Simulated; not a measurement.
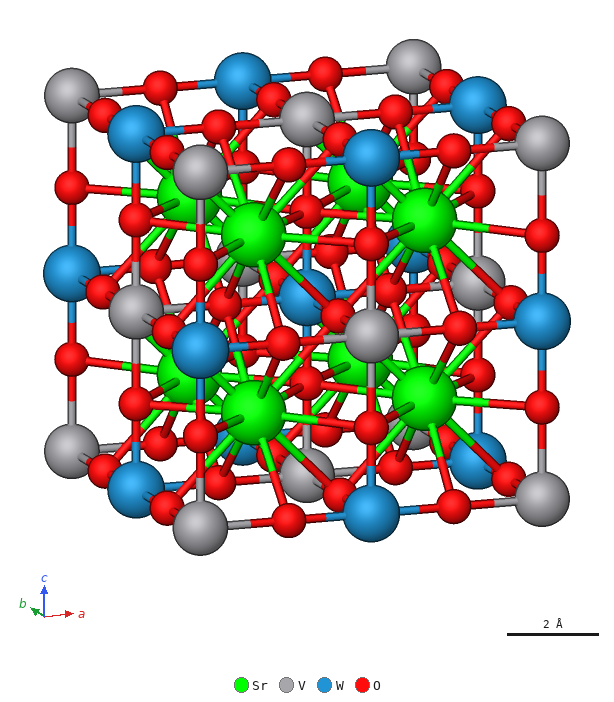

Fig. 1: The input geometry (ball-and-stick view of the cell 4 times as large as that of the calculation, set on its symmetry axes, seen slightly off an axis). An atom can appear more than once, as a periodic image.

Sr$_{2}$VWO$_{6}$: single-point calculation

Sr$_{2}$VWO$_{6}$ (Fm-3m, 10 atoms in the cell), computed with DFT PBE+U, scalar-relativistic, plane waves, PAW, Ueff = 3.25 eV on V d; Ueff = 6.2 eV on W d, spin-polarised.

The structure derives from a Materials Project entry. Figures and captions count atoms from 1; the log counts them from 0 in places.

## The input
```yaml
crystal:
  lattice:
    - [0.0, 4.04232099, 4.04232099]
    - [4.04232099, 0.0, 4.04232099]
    - [4.04232099, 4.04232099, 0.0]
  atoms:
    - { symbol: Sr, position: [0.25, 0.25, 0.25] }
    - { symbol: Sr, position: [0.75, 0.75, 0.75] }
    - { symbol: V, position: [0.0, 0.0, 0.0], spin: 2.04 }
    - { symbol: W, position: [0.5, 0.5, 0.5], spin: 0.21 }
    - { symbol: O, position: [0.74146709, 0.25853291, 0.25853291], spin: -0.02 }
    - { symbol: O, position: [0.25853291, 0.74146709, 0.74146709], spin: -0.02 }
    - { symbol: O, position: [0.25853291, 0.74146709, 0.25853291], spin: -0.02 }
    - { symbol: O, position: [0.74146709, 0.25853291, 0.74146709], spin: -0.02 }
    - { symbol: O, position: [0.25853291, 0.25853291, 0.74146709], spin: -0.02 }
    - { symbol: O, position: [0.74146709, 0.74146709, 0.25853291], spin: -0.02 }
magnetization:
  spin_polarized: true
basis:
  ecutwfc: 420
  fft_grid_basis: typed
kpoints:
  mp_grid: { grid: [6, 6, 6] }
hamiltonian:
  xc: pbe
  hubbard:
    sites: [{ species: V, l: d, u_eff: 3.25 }, { species: W, l: d, u_eff: 6.2 }]
  pseudopotentials: { kind: paw }
scf:
  occupations: { method: gaussian, width: 0.05 }
  n_extra_bands: 13
output:
  forces: true
  stress: false
  eigenvalues: true
  bader: false
  write_density: false
  volumetric_format: npy
  populations: true
  band_densities:
    - { e_range: [-1.01, -0.4] }
    - { e_range: [0.39, 1.0] }
    - { e_range: [0.37, 2.07] }
    - { e_range: [-2.09, -0.38] }
    - { e_range: [-7.88, -2.54] }
    - { e_range: [-17.85, -17.19] }
  dos:
    e_range: [-30, 8]
    de: 0.02
    method: { smearing: { sigma: 0.03, scheme: gaussian } }
    projected: { site_lists: { O: [O], Sr: [Sr], V: [V], W: [W] } }
checkpoint:
  read: start.run
  write: ck
  compress: false
  write_wavefunctions: false
  write_every: 100000
```

Run as:
```bash
dft run input.yaml --threads 2 --pin off --max-ram 4096MiB --backend cpu --events-out ev --progress --plain --runs-dir out
```

## What the program printed
```
Warning: checkpoint.read: spin seed differs: saved a0f58db72ded…, current 155a3e472542…; the loaded state replaces the seed-built initial guess (but the starting_ns of a DFT+U solve that opens without the state's occupation matrices), so the run may converge into the producing seed's basin, or, where the symmetry group that follows from this deck's starting moments and starting_ns does not hold the saved magnetisation, lose that magnetisation at its first build. Where atoms have moved since the state was saved, this difference can also decide whether moments are moved with them. A self-consistent run of this deck without the state starts from its starting moments and, under a DFT+U term, its starting_ns
Sr: projections on atomic orbitals take those of the free atom [Ar 3d10] 4s2 4p6 5s2, of charge +0.00 (hamiltonian.pseudopotentials.projection_atoms); the dataset's partial waves leave at most 2.8e-6 of an orbital's norm unspanned inside its sphere
V: projections on atomic orbitals take those of the free atom [Ne] 3s2 3p6 3d3 4s2, of charge +0.00 (hamiltonian.pseudopotentials.projection_atoms); the dataset's partial waves leave at most 5.8e-7 of an orbital's norm unspanned inside its sphere
W: projections on atomic orbitals take those of the free atom [Kr 4d10 4f14] 5s2 5p6 5d4 6s2, of charge +0.00 (hamiltonian.pseudopotentials.projection_atoms); the dataset's partial waves leave at most 6.5e-5 of an orbital's norm unspanned inside its sphere
O: projections on atomic orbitals take those of the free atom [He] 2s2 2p4, of charge +0.00 (hamiltonian.pseudopotentials.projection_atoms); the dataset's partial waves leave at most 1.9e-8 of an orbital's norm unspanned inside its sphere
scf.n_extra_bands = 13 over 42 filled bands (N_el = 83.0): the run solves 55 bands
Engine: dft, aarch64-unknown-linux-gnu
Pseudopotentials: kind: paw
Pseudopotential: Sr, paw, valence charge 10, recommended cutoff 420 eV (normal), Sr.paw
Pseudopotential: V, paw, valence charge 13, recommended cutoff 420 eV (normal), V.paw
Pseudopotential: W, paw, valence charge 14, recommended cutoff 420 eV (normal), W.paw
Pseudopotential: O, paw, valence charge 6, recommended cutoff 420 eV (normal), O.paw
Functional definition: PBE
  parameter kappa = 0.804
  parameter beta = 0.06672455060314922
  exchange = pbe_x(kappa = kappa, mu = beta*pi^2/3)
  correlation = pbe_c(beta = beta)
Crystal: 10 atoms, lattice volume = 132.106 Å³
Basis set: ecut = 420 eV, 2637 PW (Γ), exchange–correlation on 80×80×80 points (8 copies of the dense FFT grid, shifted against one another)
Bands: 55, of which v1, the nominal top of the filled ones, is band 42 counted from 1 (41 counted from 0)
Symmetry: 48 space group operations
Space group: Fm-3m (ITA 225), of the structure as read, at distance tolerance 5.1e-5 Å
Magnetic group: BNS 225.116 (UNI 1618), of the structure as read, at distance tolerance 5.1e-5 Å
k-points: 16 of 216
Non-local potential: Sr, projectors of the file, l = 0: 3, l = 1: 2, l = 2: 2
Non-local potential: V, projectors of the file, l = 0: 3, l = 1: 2, l = 2: 3, l = 3: 1
Non-local potential: W, projectors of the file, l = 0: 3, l = 1: 2, l = 2: 2, l = 3: 1
Non-local potential: O, projectors of the file, l = 0: 2, l = 1: 2, l = 2: 1
PAW form: soft (Blöchl's): semilocal exchange-correlation on the pseudo side does not see the compensation charge
PAW one-centre angular grid: Sr, 110 points (default); XC on 64 Gauss nodes
PAW one-centre angular grid: V, 590 points (default); XC on 64 Gauss nodes
PAW one-centre angular grid: W, 590 points (default); XC on 64 Gauss nodes
PAW one-centre angular grid: O, 110 points (default); XC on 64 Gauss nodes
Initial density: read from a saved state, or passed on in memory by an earlier SCF of this step, an earlier step, the calling program or the single point that the run made first
Starting moments: Σ|m| = 2.37 μB on 8 of 10 sites; this step starts from the density that it was given
Initial wavefunctions: pseudopotential atomic-orbital guess
Functional: x = pbe(κ = 0.804, μ = 0.2195149727645171), c = pbe(β = 0.06672455060314922)
iter 1 solved again at ethr=2.67e-6 eV; its pass at ethr=3.10e-3 eV (dr2=2.22e-3 eV) is discarded
SCF iter   1: F=—  HF=-23792.232919 eV  |F-HF|=—  |Δ(HF+E_count)|=         —  Δρ=2.28e-6 (↑2.28e-6 ↓1.44e-6)  dr2=1.78e-8  dr2_m=7.00e-10  M=3.000 μB ∫|m|=3.355 μB  β_m=0.30  ethr=2.67e-6  ⟨swp⟩=3.1  Hψ=13138  notcnv=0
eigensolver tolerance schedule: the retry pair's looser diagonalisation over-reported the residual by 124912.39 of it (diagonalisation noise at an unbounded share of the residual, at the tolerance the schedule requests for it); recorded, not acted on — ethr = c·dr2/N_el stays at c = 1.0e-1
preconditioner: auto → Resta (q_TF=auto, 2.525 Å⁻¹)  ε∞=4.5  [insulator: Δε(μ)=0.808 eV  Ē_g=13.666 eV  σ=0.050 eV  W_gap=1.00  n_scr=26 (ndim 8)  ℏωp=25.6 eV  f_vac=0.004  D(μ)=0.00/eV (n_scr^D=0)  ε∞_Penn≈4.5]
spin=Collinear: Resta preconditioning applied to the charge; magnetization (m = ρ↑ − ρ↓) channel mixes plain (no charge-response kernel on spin).
SCF iter   2: F=—  HF=-23792.232927 eV  |F-HF|=—  |Δ(HF+E_count)|=   7.73e-6  Δρ=7.74e-7 (↑7.74e-7 ↓3.76e-7)  dr2=9.38e-10  dr2_m=1.89e-10  M=3.000 μB ∫|m|=3.355 μB  β_m=0.29  ethr=2.14e-11  ⟨swp⟩=10.7  Hψ=8952  notcnv=0
SCF iter   3: F=-23792.232927 eV  HF=-23792.232927 eV  |F-HF|=2.04e-10  |Δ(HF+E_count)|=  5.82e-11  Δρ=5.08e-7 (↑5.08e-7 ↓3.51e-7)  dr2=2.92e-10  dr2_m=1.45e-10  M=3.000 μB ∫|m|=3.355 μB  ethr=1.13e-12  ⟨swp⟩=1.0  Hψ=3864  notcnv=0
SCF 1 converged in 3 iterations: F = -23792.232927 eV  dr2 = 2.92e-10
  greatest PAW one-centre occupation: 1.000 electrons in one spin orbital (limit 2), on the W atom at site 3 (counted from 0), in its partial waves of l = 0
SCF converged after 3 iterations
Magnetization: 3.0000 μB (43.0000 up, 40.0000 down)
Absolute magnetization: 3.3532 μB (∫|ρ↑−ρ↓|, with the PAW one-centre terms)
Spin contamination: 0.0373 ħ² per cell (⟨S²⟩ above its minimum at these occupations)
Per-site moments (μB) at R_I (Å): [(0.0042192036717608955, 1.1794137858942995), (0.004219203671760972, 1.1794137858942995), (2.036001478403097, 0.8621852321764943), (0.21475904810232505, 0.8052721761985057), (-0.024751484197339867, 0.8052721761985059), (-0.024751484197339857, 0.8052721761985057), (-0.024751484197339853, 0.8052721761985059), (-0.02475148419733992, 0.8052721761985057), (-0.024751484197339937, 0.8052721761985059), (-0.024751484197339847, 0.8052721761985057)]
Free energy (F): -23792.232927 eV
Harris-Foulkes:  -23792.232927 eV  (|F-HF|=2.04e-10)
Internal energy: -23792.232927 eV  (E = F + TS)
E sigma→0 (E₀):  -23792.232927 eV
Fermi energy:    12.022999 eV
--- Per-component energies (eV) ---
  E_band       = -523.986793
  E_kinetic    = 2321.377937
  E_local      = -5440.150587  (includes V_loc(G=0)·N_el)
  E_nonlocal   = 646.263379
  E_hartree    = 1930.394688
  E_xc         = -1186.868920
  E_vxc        = -1293.073403  (∫ρ·V_xc dr)
  E_hubbard    = 8.592114  (on-site DFT+U / exact-exchange correction)
  E_vhub       = -0.205306  (the Hubbard potential's part of the band-sum identity)
  E_paw        = -16013.621093  (= ΣΔE_a)
  E_vpaw       = -619.002833  (= ΣTr[D̂ρ^β])
  E_aug_tail   = 0.014790  (compensation charges beyond the density's cutoff)
  E_ewald      = -6058.235235
  E_smearing   = -0.000000  (= −TS)
  E_closure    = 0.000000  (closes the sum)
  Σ components = -23792.232927   (vs F -23792.232927, Δ=0.00e0)
--- Forces (eV/Å), atoms counted from 1 ---
  atom   1  Sr     0.00000000    -0.00000000    -0.00000000
  atom   2  Sr     0.00000000     0.00000000     0.00000000
  atom   3  V     -0.00000000     0.00000000     0.00000000
  atom   4  W      0.00000000    -0.00000000    -0.00000000
  atom   5  O      0.41339589     0.00000000     0.00000000
  atom   6  O     -0.41339589    -0.00000000     0.00000000
  atom   7  O     -0.00000000     0.41339589     0.00000000
  atom   8  O      0.00000000    -0.41339589    -0.00000000
  atom   9  O     -0.00000000     0.00000000     0.41339589
  atom  10  O     -0.00000000     0.00000000    -0.41339589
  max |Σ_I F_I| component: 1.11e-16 eV/Å
--- Band table (eV; the first three rows and the last of 32) ---
  k-point 0 ↑: bands = ["-65.5280", "-52.7138", "-29.7403", "-29.7403", "-29.7403", "-26.6122", "-26.6122", "-26.6122", "-23.6495", "-23.6131", "-7.9832", "-6.9771", "-6.9771", "-6.5587", "-6.5587", "-6.5587", "-5.7951", "-5.7951", "-5.7951", "-5.6111", "-5.6111", "-5.6111", "4.2419", "5.0981", "5.0981", "5.2358", "5.2358", "5.2358", "6.6785", "6.6785", "6.6785", "8.3667", "8.3667", "8.3667", "8.9164", "8.9164", "8.9164", "9.4494", "9.4494", "9.4494", "9.9673", "9.9673", "9.9673", "13.2110", "13.2110", "13.2110", "14.6030", "14.6996", "14.6996", "14.8105", "14.8105", "15.9092", "15.9092", "15.9092", "17.4929"]
  k-point 1 ↑: bands = ["-65.5280", "-52.7138", "-29.7404", "-29.7403", "-29.7403", "-26.6123", "-26.6122", "-26.6122", "-23.6466", "-23.6156", "-7.9745", "-7.0044", "-7.0044", "-6.7733", "-6.5910", "-6.5910", "-5.7342", "-5.7342", "-5.6161", "-5.5889", "-5.5889", "-5.5435", "4.4279", "5.1176", "5.1176", "5.1939", "5.2994", "5.2994", "6.4628", "6.7170", "6.7170", "7.9335", "7.9335", "8.3748", "8.4268", "8.7558", "8.7558", "9.2835", "9.2835", "9.3750", "10.2905", "10.3780", "10.3780", "13.0566", "13.0977", "13.0977", "14.9799", "14.9799", "15.0432", "15.0914", "15.0914", "16.1802", "16.1912", "16.1912", "17.5197"]
  k-point 2 ↑: bands = ["-65.5280", "-52.7138", "-29.7406", "-29.7401", "-29.7401", "-26.6126", "-26.6121", "-26.6121", "-23.6393", "-23.6218", "-7.9328", "-7.1079", "-7.0568", "-7.0568", "-6.6420", "-6.6420", "-5.6322", "-5.6322", "-5.5401", "-5.5401", "-5.4128", "-5.3693", "4.7708", "5.1499", "5.1499", "5.3301", "5.4839", "5.4839", "6.0033", "6.7749", "6.7749", "7.2735", "7.2735", "7.4001", "8.5388", "8.5388", "8.5881", "8.9280", "8.9280", "9.1852", "10.8275", "10.9717", "10.9717", "12.6878", "12.8059", "12.8059", "15.6197", "15.6197", "15.8206", "15.8206", "15.9077", "16.5317", "16.7112", "16.7112", "17.7648"]
  k-point 15 ↓: bands = ["-65.3242", "-50.2942", "-29.4632", "-29.4630", "-29.4628", "-24.2288", "-24.2276", "-24.2269", "-23.6260", "-23.6171", "-7.9918", "-7.4995", "-7.0266", "-6.9150", "-6.8127", "-6.7272", "-5.5665", "-5.5504", "-5.4789", "-5.3270", "-5.2900", "-5.2098", "4.4912", "5.2167", "5.3218", "5.3315", "5.8665", "6.2644", "6.7476", "6.8624", "7.0399", "7.5510", "7.7782", "7.8872", "7.9378", "7.9733", "8.2500", "8.3480", "8.5744", "9.1418", "13.1585", "13.7586", "14.0625", "16.1117", "16.2301", "16.3149", "16.3655", "16.4618", "16.7074", "16.7835", "17.0805", "17.2391", "17.3750", "17.4084", "17.8894"]
Occupation matrices written to [file]
--- Löwdin populations: 10 sites ---
  site symbol       q [e]    m [muB]
     0     Sr      8.2774     0.0013
     1     Sr      8.2774     0.0013
     2      V     11.9382     2.6799
     3      W     12.2442     0.4897
     4      O      6.9251    -0.0357
     5      O      6.9251    -0.0357
     6      O      6.9251    -0.0357
     7      O      6.9251    -0.0357
     8      O      6.9251    -0.0357
     9      O      6.9251    -0.0357
  spilling = 0.008581 (of n_electrons = 83.000000)
--- Band densities, each state counted as filled ---
  window                                       electrons  max residual (eV)  cut levels
  e_range: [-1.01, -0.4]             1.916667 + 0.000000             2.8e-6           0
  e_range: [0.39, 1]                 2.541667 + 0.416667             2.0e-4           0
  e_range: [0.37, 2.07]              3.000000 + 3.000000             2.0e-4           0
  e_range: [-2.09, -0.38]            3.000000 + 0.000000             2.9e-6           0
  e_range: [-7.88, -2.54]          18.000000 + 18.000000             3.8e-6           0
  e_range: [-17.85, -17.19]          6.000000 + 6.000000             1.0e-6           0
```

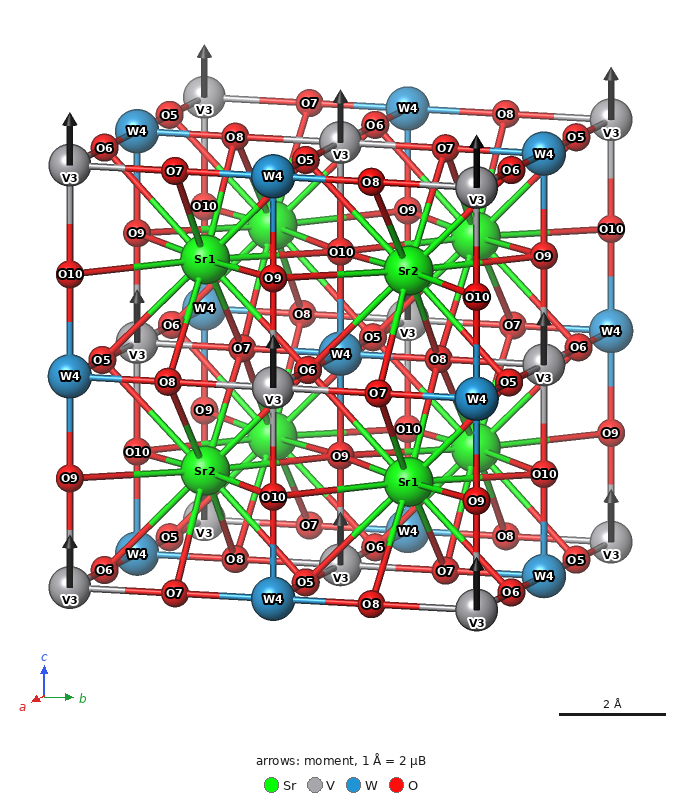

Fig. 2: Magnetic moments of the sites as black arrows (ball-and-stick view of the cell 4 times as large as that of the calculation, set on its symmetry axes, seen slightly off an axis; atoms are numbered from 1 in the order of the input); small moments hardly show. The run is collinear, so the axis drawn is arbitrary. Site moments: V3 (2.04 μB); W4 (0.21 μB). They are counted near the atoms and needn't add up to the moment of the cell.

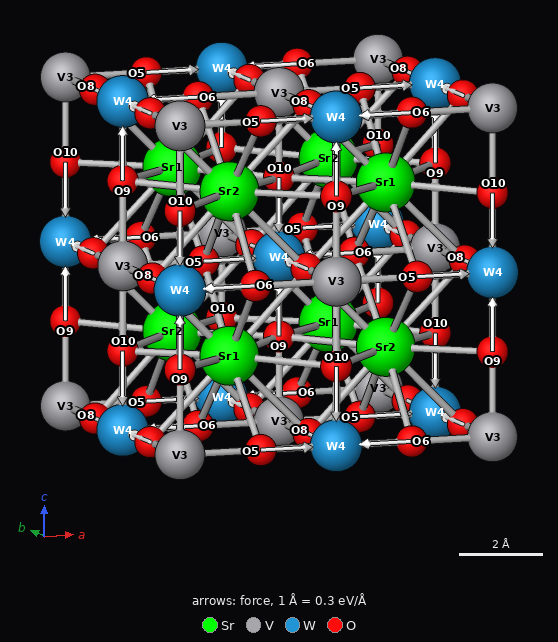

Fig. 3: Forces on the atoms as white arrows (ball-and-stick view of the cell 4 times as large as that of the calculation, set on its symmetry axes, seen slightly off an axis; atoms are numbered from 1 in the order of the input). The largest act on all 6 O atoms (0.41 eV/Å). The geometry is not a stationary point of this energy.

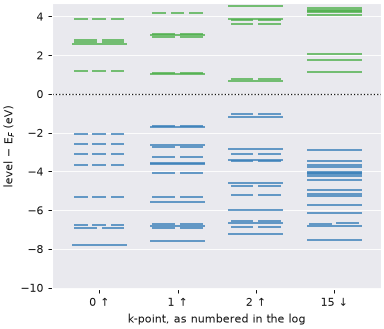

Fig. 4: Kohn–Sham levels near the Fermi level (dotted) at the few k-points that the log prints; levels within 0.02 eV of each other stand side by side. Among these points the highest filled and lowest empty levels are 1.72 eV apart; the gap on the full mesh, 0.81 eV, has an edge at a point that isn't printed.

## Summary

| quantity | value |
| --- | --- |
| outcome | converged |
| space group (tolerance 0.01 Å) | Fm-3m (225) |
| electrons treated | 83 |
| free energy | −23792.2329 eV |
| Fermi energy | 12.023 eV |
| gap on the k-point mesh | 0.81 eV |
| net moment of the cell | 3.00 μB |
| integrated absolute moment | 3.35 μB |
| largest force (length of the vector) | 0.413 eV/Å |
| hardware | 2 threads of Arm Neoverse N1, 98 GiB of memory available, shared host |
| wall time | 18 s (CPU time 34 s) |
| peak memory | 0.61 GiB |

The program warns: the state was not tested for a lower one. Spin–orbit coupling is left out, which matters for W.
